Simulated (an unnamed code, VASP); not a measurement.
## Si26AsC27 (Moissanite 3C): VASP beside the unnamed code

Wanted: the spread between two codes on one cell, functional and k mesh. The structure shown is the end of the VASP relaxation below.

Program: the unnamed code. Level of theory: plane waves, with VASP 6.6.1 beside it; single point at PBEsol. Results are calculated unless marked as measured.

## (1) The structure

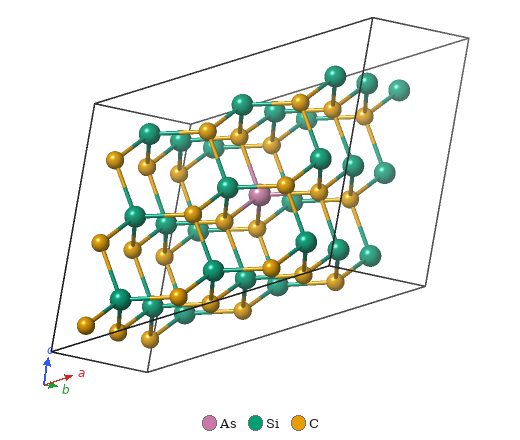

The cell as given, slightly off an axis (arsenic pink, silicon teal, carbon orange).

The cell holds 54 atoms: 1 As, 26 Si and 27 C. Its edges and angles: a = 9.245 Å, b = 9.245 Å, c = 9.245 Å, α = 60.0°, β = 60.0°, γ = 60.0°. It derives from SiC (Moissanite 3C). Nearest the centre at fractional (0.000, 0.000, 0.000): As1 at 0.00 Å, C54 at 1.93 Å, C36 at 1.93 Å, C52 at 1.93 Å, C48 at 1.93 Å, Si3 at 3.10 Å, Si7 at 3.10 Å, Si16 at 3.10 Å. The cell carries charge +1.

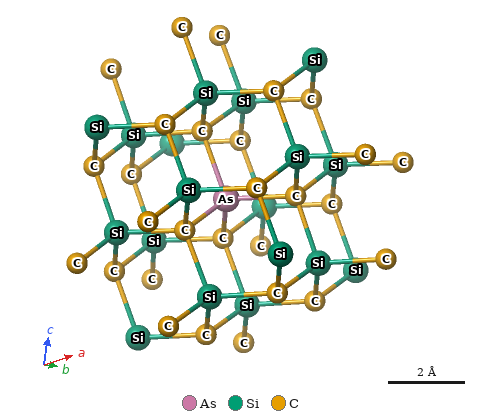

The atoms within 5 Å of the centre.

## (2) VASP: relaxation, PBEsol

This run makes the geometry at which the two programs are then compared.

Lines of VASP's logs that name or quote its potential files are left out.

Input file INCAR:

```
SYSTEM = Si26AsC27
PREC = Normal
ENCUT = 400
EDIFF = 1E-05
NELM = 120
ISMEAR = 0
SIGMA = 0.05
LREAL = Auto
ALGO = Fast
GGA = PS
NELECT = 216
NBANDS = 152
LORBIT = 11
LWAVE = True
LCHARG = .FALSE.
KPAR = 4
NCORE = 2
IBRION = 2
NSW = 50
ISIF = 2
EDIFFG = -0.03
POTIM = 0.4
MAXMIX = 40
ISYM = 0
```

Input file POSCAR:

```
Si26AsC27
1.0
    0.0000000000      6.5370000000      6.5370000000
    6.5370000000      0.0000000000      6.5370000000
    6.5370000000      6.5370000000      0.0000000000
As Si C
1 26 27
Direct
    0.0018505500      0.9996659100      0.0019200700
    0.0060919900      0.9959565400      0.3313962600
    0.0034021200      0.9982710000      0.6659314500
    0.0006448000      0.3351975400      0.9994856400
    0.0000000000      0.3333333300      0.3333333300
    0.9980459400      0.3339452400      0.6688030300
    0.0012227100      0.6654813200      0.9975969600
    0.0059118700      0.6653749200      0.3333602600
    0.0000000000      0.6666666700      0.6666666700
    0.3352910100      0.9990396700      0.9990227900
    0.3333333300      0.0000000000      0.3333333300
    0.3316513600      0.0047249500      0.6713165300
    0.3333333300      0.3333333300      0.0000000000
    0.3333333300      0.3333333300      0.3333333300
    0.3333333300      0.3333333300      0.6666666700
    0.3320341400      0.6656423600      0.0014625100
    0.3333333300      0.6666666700      0.3333333300
    0.3333333300      0.6666666700      0.6666666700
    0.6642883300      0.0065750700      0.9974596300
    0.6631270000      0.0020991000      0.3311421600
    0.6666666700      0.0000000000      0.6666666700
    0.6685946300      0.3292633300      0.9989879800
    0.6666666700      0.3333333300      0.3333333300
    0.6666666700      0.3333333300      0.6666666700
    0.6666666700      0.6666666700      0.0000000000
    0.6666666700      0.6666666700      0.3333333300
    0.6666666700      0.6666666700      0.6666666700
    0.2500000000      0.2500000000      0.2500000000
    0.2500000000      0.2500000000      0.5833333300
    0.2500000000      0.2500000000      0.9166666700
    0.2500000000      0.5833333300      0.2500000000
    0.2500000000      0.5833333300      0.5833333300
    0.2500000000      0.5833333300      0.9166666700
    0.2500000000      0.9166666700      0.2500000000
    0.2500000000      0.9166666700      0.5833333300
    0.2436370600      0.9160800000      0.9190106900
    0.5833333300      0.2500000000      0.2500000000
    0.5833333300      0.2500000000      0.5833333300
    0.5833333300      0.2500000000      0.9166666700
    0.5833333300      0.5833333300      0.2500000000
    0.5833333300      0.5833333300      0.5833333300
    0.5833333300      0.5833333300      0.9166666700
    0.5833333300      0.9166666700      0.2500000000
    0.5833333300      0.9166666700      0.5833333300
    0.5833333300      0.9166666700      0.9166666700
    0.9166666700      0.2500000000      0.2500000000
    0.9166666700      0.2500000000      0.5833333300
    0.9130777500      0.2533415400      0.9200115000
    0.9166666700      0.5833333300      0.2500000000
    0.9166666700      0.5833333300      0.5833333300
    0.9166666700      0.5833333300      0.9166666700
    0.9215708200      0.9192306200      0.2433035300
    0.9166666700      0.9166666700      0.5833333300
    0.9181913800      0.9140558400      0.9192703000
```

Input file KPOINTS:

```
Automatic mesh
0
Gamma
2 2 2
0 0 0
```

Potentials, in the order of the species: As, Si and C (PBE family, release 64).

Command:

```console
> mpirun -np 8 vasp_std
```

Numbers of over 12 decimals in the logs are rounded to 6 here.

What it wrote:

```text
[banner, memory and clock lines left out]
running    8 mpi-ranks, on    1 nodes
[...]
|                                                                             |
|               ----> ADVICE to this user running VASP <----                  |
|                                                                             |
|     You enforced a specific xc type in the INCAR file but a different       |
|     [... a line on the potential file left out ...]
|     I HOPE YOU KNOW WHAT YOU ARE DOING!                                     |
|                                                                             |

 LDA part: xc-table for (Slater+PW92), standard interpolation
 POSCAR, INCAR and KPOINTS ok, starting setup
[...]
entering main loop
       N       E                     dE             d eps       ncg     rms          rms(c)
DAV:   1     0.492943452085E+03    0.49294E+03   -0.83572E+04  2432   0.104E+03
DAV:   2    -0.422105549837E+03   -0.91505E+03   -0.86645E+03  2976   0.211E+02
[...]
RMM:   9    -0.435289730475E+03    0.29849E+00   -0.61162E-01  2432   0.202E+00    0.793E-01
[...]
RMM:  14    -0.435286170510E+03   -0.20164E-04   -0.28554E-04  2463   0.324E-02    0.250E-02
RMM:  15    -0.435286163617E+03    0.68924E-05   -0.12271E-04  2429   0.207E-02    0.982E-03
RMM:  16    -0.435286164334E+03   -0.71625E-06   -0.15890E-05  1628   0.930E-03
   1 F= -.43528616E+03 E0= -.43528616E+03  d E =-.435286E+03
[... from here on, the cycles between the ionic steps are left out ...]
   2 F= -.43577283E+03 E0= -.43577283E+03  d E =-.486665E+00
   3 F= -.43582924E+03 E0= -.43582924E+03  d E =-.543076E+00
   4 F= -.43589045E+03 E0= -.43589045E+03  d E =-.612121E-01
   5 F= -.43589086E+03 E0= -.43589086E+03  d E =-.616195E-01
   6 F= -.43589727E+03 E0= -.43589727E+03  d E =-.641413E-02
   7 F= -.43589728E+03 E0= -.43589728E+03  d E =-.641589E-02
   8 F= -.43589881E+03 E0= -.43589881E+03  d E =-.153097E-02
   9 F= -.43589905E+03 E0= -.43589905E+03  d E =-.177684E-02
  10 F= -.43589994E+03 E0= -.43589994E+03  d E =-.888911E-03
 trial-energy change:   -0.000889  1 .order   -0.000840   -0.001366   -0.000314
 step:   1.2672(harm=  1.3457)  dis= 0.00243  next Energy=  -435.899977 (dE=-0.924E-03)
 reached required accuracy - stopping structural energy minimisation
 writing wavefunctions
```

Parts of OUTCAR (step 2):

```text
  Total      -11.5646465    -11.5880762    -11.5787138      0.0323691      0.0179339      0.0358208
  in kB      -33.1648085    -33.2319996    -33.2051505      0.0928273      0.0514303      0.1027260
  external PRESSURE =     -33.2006528 kB  Pullay stress =       0.0000000 kB

 POSITION                                       TOTAL-FORCE (eV/Angst)
 -----------------------------------------------------------------------------------
      0.00236      6.53686      6.53904        -0.010056      0.019104     -0.018941
      2.19525      2.19883      0.01597         0.001461     -0.003583      0.000148
      4.34231      4.34261      0.01574        -0.005075      0.001612      0.001059
      2.19724      0.01414      2.19695        -0.002937      0.003971     -0.000973
      4.35728      2.18276      2.18176        -0.001417     -0.015755     -0.005196
      6.52671      4.34148      2.19724        -0.009373      0.002197     -0.005741
      4.34206      0.01392      4.34268         0.000503      0.001819      0.004329
      6.52450      2.19749      4.34260        -0.003125     -0.005876      0.003756
      8.71334      4.36276      4.36323         0.003598     -0.008145      0.004570
      0.01290      2.19769      2.19720         0.004062     -0.005538      0.005809
      2.17979      4.35919      2.18234         0.005238     -0.003800     -0.004989
      4.34282      6.52514      2.19721        -0.001888     -0.005244      0.002140
      2.18090      2.18122      4.35696         0.002215     -0.009005      0.002833
      4.35786      4.35845      4.35657        -0.000965     -0.002235      0.007584
[...]
-----------------------------------------------------------------------------------
    total drift:                               -0.017783     -0.031260     -0.018956

  FREE ENERGIE OF THE ION-ELECTRON SYSTEM (eV)
  ---------------------------------------------------
  free  energy   TOTEN  =      -435.8999414514 eV

  energy  without entropy=     -435.8999414514  energy(sigma->0) =     -435.89994145

 reached required accuracy - stopping structural energy minimisation

[... 1 further part left out ...]
```

(Continued in part 2 of 2.)

[Lines on the potential files, build, host, timing and source positions are cut from VASP's logs without a mark.]

[Logs are printed without paths, hosts, clocks, repeated set-up lines and the standing remarks that a program may print on its own settings, such as how far it seeks lower states.]

[Hosts, paths, dates, database ids (printed as entryN), source tags and the programs' standing remarks are cut or masked in the printed files.]
